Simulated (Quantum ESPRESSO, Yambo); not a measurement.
# A GW chain in Yambo: CuCl (Nantokite), part 3 of 3

Aim: the G0W0 gap of CuCl (Nantokite) on PBE, step by step.

Quantum ESPRESSO 7.5 and Yambo 5.3.0; PBE and many-body steps on it, plane waves. Known limits of the many-body steps: not at the basis limit; d shell near the gap, gap tends to lie low; coarse k mesh.

So far. Step 3 (Bands along the symmetry lines): The gap is 0.533 eV, as in the run before at this level. Step 4 (Empty states on the mesh, 4×4×4 mesh, 138 bands): On this mesh the gap is 0.533 eV.

The database entry behind the starting cell differs from later determinations by our own check (0.1 to 0.3 % short, probably kX units), so it need not match the best structure at ambient conditions.

In doubt: a PseudoDojo file used here is known to give poor structures and forces, which bears on pressures, cells, forces and phonons.

## Step 6: Screening and self-energy, 4×4×4 mesh, 138 bands, screening to 204.1 eV

G0W0 replaces the xc potential by the self-energy, built once from these orbitals. Only a window of levels is corrected, while the sums run over the empty bands that the input names.

This step: G0W0 on PBE, plane waves, norm-conserving pseudopotentials.

Contents of gw1.in:

```
HF_and_locXC
gw0
dyson
ppa
em1d
rim_cut
RandQpts= 1000000
RandGvec= 1 RL
EXXRLvcs= 84 Ry
VXCRLvcs= 336 Ry
Chimod= "HARTREE"
% BndsRnXp
 1 | 138 |
%
NGsBlkXp= 15 Ry
% LongDrXp
 1 | 1 | 1 |
%
% GbndRnge
 1 | 138 |
%
DysSolver= "n"
ExtendOut
PPAPntXp= 27.21138 eV
% QPkrange
 1 | 1 | 12 | 15 |
%
```

Launch:

```console
OMP_NUM_THREADS=1 mpirun -n 4 yambo -F gw1.in -J gw1 -C gw1 > gw1.log
```

Output:

```text
 Yambo, version 5.3.0

 [02] CORE Variables Setup
 =========================

  [... cell, symmetries and grids as in the set-up ...]

  [02.05] Energies & Occupations
  ==============================

  [X] === General ===
  [X] Electronic Temperature                        :  0.000000  0.000000 [eV K]
  [X] Bosonic    Temperature                        :  0.000000  0.000000 [eV K]
  [X] Finite Temperature mode                       : no
  [X] El. density                                   :  0.65838E+24 [cm-3]
  [X] Fermi Level                                   :  7.622151 [eV]

  [X] === Gaps and Widths ===
  [X] Conduction Band Min                           :  0.533284 [eV]
  [X] Valence Band Max                              :  0.000000 [eV]
  [X] Filled Bands                                  :  13
  [X] Empty Bands                                   :   14  138
  [X] Direct Gap                                    :  0.533284 [eV]
  [X] Direct Gap localized at k                     :  1
  [X] Indirect Gap                                  :  0.533284 [eV]
  [X] Indirect Gap between kpts                     :  1  1
  [X] Last valence band width                       :  1.105528 [eV]
  [X] 1st conduction band width                     :  4.500600 [eV]

 [03] Transferred momenta grid and indexing
 ==========================================

 IBZ Q-points                                      :   8
 BZ  Q-points                                      :   64

 K/Q-points units:
 rlu = crystal or reduced units; cc = cartesian coordinates; iku = interal k-units

 Q [1]          [rlu]:  0.000000  0.000000  0.000000
 Q [2]          [rlu]: -0.90400E-17 -0.90400E-17  0.25000
 Q [3]          [rlu]:  0.18080E-16  0.18080E-16 -0.50000
 Q [4]          [rlu]: -0.47661E-17  0.25000      0.25000
 Q [5]          [rlu]: -0.90400E-17  0.25000      0.50000
 Q [6]          [rlu]:  0.18080E-16  0.25000     -0.25000
 Q [7]          [rlu]:  0.95323E-17 -0.50000     -0.50000
 Q [8]          [rlu]:  0.250000 -0.500000 -0.250000

 [04] Coloumb potential Random Integration (RIM)
 ===============================================

  [04.01] RIM initialization
  ==========================

  * Diagonal components only detected *

  8 x (sBL volume)        :  0.116348 [a.u.]
  sBZ random points       :  1000000
  Points outside the sBZ  :   7996195
  RL volume               :  0.930780 [a.u.]
  Integrated volume       :  0.931223 [a.u.]

  [04.02] RIM integrals
  =====================

  Gamma point sphere radius             :  0.088553 [a.u.]
  Points outside the sphere             :   799659
  [Int_sBZ(q=0) 1/q^2]*(Vol_sBZ)^(-1/3) =:  7.764404
                                 should be <:  7.795600

  Summary of Coulomb integrals for non-metallic bands |Q|[au] RIM/Bare

  Q [1] 0.100000E-4 0.995998 * Q [2] 0.266336 1.064860
  Q [4] 0.307538 1.063731 * Q [6] 0.434925 1.026772
  Q [5] 0.509994 1.019350 * Q [3] 0.532672 1.017217
  Q [7] 0.615076 1.013507 * Q [8] 0.687676 1.010541

 [05] Dipoles
 ============

  [05.01] Setup: observables and procedures
  =========================================

 [06] Dynamic Dielectric Matrix (PPA)
 ====================================

 [WR./gw1//ndb.pp]---------------------------------------------------------------
  Brillouin Zone Q/K grids (IBZ/BZ)                :    8   64    8   64
  RL vectors                                       :   4279 [WF]
  Coulomb cutoff potential                         : none
  Electronic Temperature                           :  0.000000 [K]
  Bosonic    Temperature                           :  0.000000 [K]
  PPA    diel. fun.  energies                      : Perdew, Burke & Ernzerhof(X)+Perdew, Burke & Ernzerhof(C)
  wavefunctions                                    : Perdew, Burke & Ernzerhof(X)+Perdew, Burke & Ernzerhof(C)
  Global Gauge                                     : length
  X matrix size                                    :  283
  X band range                                     :    1  138
  X e/h energy range                               : -1.000000 -1.000000 [eV]
  X Time ordering                                  : R
  X Hxc Kernel                                     : HARTREE
  X Drude frequency                                :  0.000000  0.000000
  X poles                                          :  100.0000 [o/o]
  RL vectors in the sum                            :   4279
  [r,Vnl] included                                 : yes
  Field direction                                  :  0.577350E-5  0.577350E-5  0.577350E-5
  BZ energy Double Grid                            : no
  BZ energy DbGd points                            : 0
  BZ Q point size factor                           : -1.000000
  X Optical Averaged directions                    : none

 [07] Local Exchange-Correlation + Non-Local Fock
 ================================================

 [VXC] Plane waves :  27725
 [EXS] Plane waves :   3527

 QP @ state[ 1 ] K range:  1  1
 QP @ state[ 1 ] b range:  12  15

 [xc] Functional : Perdew, Burke & Ernzerhof(X)+Perdew, Burke & Ernzerhof(C)
 [xc] LIBXC used to calculate xc functional
  PP Number of Atomic Species                      :  2
  NLCC RL compoments                               :  27725
  PP Number of Atomic Species                      :  2
  NLCC RL compoments                               :  27725

 [xc] E_xc :  -20.64911 [Ha]
      E_xc :  -41.29822 [Ry]

  Local XC kind (lXC) : Perdew, Burke & Ernzerhof(X)+Perdew, Burke & Ernzerhof(C)
  Non-Local XC kind (nlXC) : Hartree-Fock

  Corrections @ K [1] :  [eV]
 <12|nlXC|12> = -35.76027  0.38540E-17 <12|lXC|12> = -28.89121 -0.18882E-15
 <13|nlXC|13> = -35.76023 -0.57642E-17 <13|lXC|13> = -28.89122  0.94408E-16
 <14|nlXC|14> = -5.950917 -0.16936E-18 <14|lXC|14> = -10.29704  0.18882E-15
 <15|nlXC|15> = -6.008280  0.75123E-18 <15|lXC|15> = -11.24837 -0.47204E-16

 [08] Dyson equation: Newton solver
 ==================================

  [08.01] G0W0 (W PPA)
  ====================

  [  GW  ] Bands range     :    1  138
  [GW/PPA] G damping       :  0.100000 [eV]

  QP @ state[ 1 ] K range:  1  1
  QP @ state[ 1 ] b range:  12  15

   Sc/G bands                                       :    1  138
   Sc/G damping                                     :  0.100000 ev
   Sc bands terminator                              : no
   Sx RL components                                 :   3527

   QP @ state[ 1 ] K range                          :  1  1
   QP @ state[ 1 ] b range                          :  12  15
   GF energies kind                                 : Perdew, Burke & Ernzerhof(X)+Perdew, Burke & Ernzerhof(C)
   GF WF`s kind                                     : Perdew, Burke & Ernzerhof(X)+Perdew, Burke & Ernzerhof(C)
   Xs energies kind                                 : Perdew, Burke & Ernzerhof(X)+Perdew, Burke & Ernzerhof(C)
   Xs WF`s kind                                     : Perdew, Burke & Ernzerhof(X)+Perdew, Burke & Ernzerhof(C)

 [11] Game Over & Game summary
```

Numbers from this step:

| Property | Result |
| --- | --- |
| G0W0 gap on the points computed | 1.132 eV |
| starting gap on the mesh | 0.5333 eV |
| k of the valence top | 0, 0, 0 |
| k of the conduction bottom | 0, 0, 0 |
| least direct G0W0 gap on the computed points | 1.132 eV |
| Z at the valence top | 0.7445 |
| Z at the conduction bottom | 0.8155 |

The gap on the mesh goes from 0.53 eV to 1.13 eV, a correction of +0.60 eV.

Limits: finite bands, cutoff and mesh; d shell near the gap, gap tends to lie low; coarse k mesh. v1 is the top filled band, c1 the lowest empty one. Levels before and after the correction, in eV, zero at the valence-band top of each column:

|  | conduction bottom | valence top |
| --- | --- | --- |
| Kohn-Sham | 0.53 | 0.00 |
| G0W0 | 1.13 | 0.00 |

|  | level | energy (eV) |
| --- | --- | --- |
| Kohn-Sham | Γ v2-v1 | 0.000 |
| Kohn-Sham | Γ c1 | 0.533 |
| Kohn-Sham | Γ c2 | 6.641 |
| G0W0 | Γ v2-v1 | 0.000 |
| G0W0 | Γ c1 | 1.132 |
| G0W0 | Γ c2 | 7.652 |

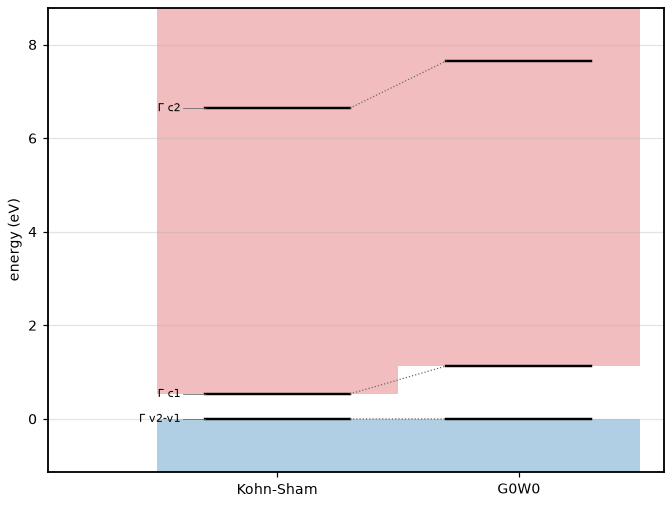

Levels before and after the correction. Shaded: valence and conduction bands.

## Step 7: Where the time went

Times are wall times on the hardware named with each run, good to a factor of about two.

| step | time | memory (GiB) |
| --- | --- | --- |
| ground state | 7.2 s | 0.25 |
| bands along the symmetry lines | 5.6 s | 0.22 |
| empty states on the mesh | 9.2 s | 0.36 |

## Step 8: Results

- PBE gap: 0.53 eV, direct
- G0W0 gap on the mesh: 1.13 eV
- GW settings: 4×4×4 mesh, 138 bands, screening to 204.1 eV, Godby-Needs plasmon pole
- known limits: not at the basis limit; d shell near the gap, gap tends to lie low; coarse k mesh

**Reading.** G0W0 moves the gap on the mesh from 0.53 eV to 1.13 eV (+0.60 eV), with Z of 0.74 and 0.82 at the edges. Only 1 of the mesh's irreducible points was corrected, so a valley elsewhere could overtake. The dearest step here is «screening and self-energy». Bands and cutoff are finite, so the gap is not at the basis limit. The miss can reach some tenths of an eV and take either sign; the mesh is an error of its own. In the G0W0 run levels were corrected at 1 k point alone, so a gap called «on the mesh» is the least over those, and an edge elsewhere would be missed. The 4×4×4 mesh is coarse for this cell, which bears on the long-range parts of exchange and screening. A d shell, filled or nearly so, lies near the gap. One-shot GW converges very slowly in bands there, not always from below, and on a semilocal start the gap tends to come out low; starts rich in exact exchange can overshoot instead.

[Paths, hosts, dates, memory and timing lines, banners, echoed tables and standing remarks are left out of the program output.]

[Logs are printed without paths, hosts, clocks, repeated set-up lines and the standing remarks that a program may print on its own settings, such as how far it seeks lower states.]

[Runs of the session that timed out or met a known fault of the program may be left out.]

[Hosts, paths, dates, database ids (printed as entryN), source tags and the programs' standing remarks are cut or masked in the printed files.]
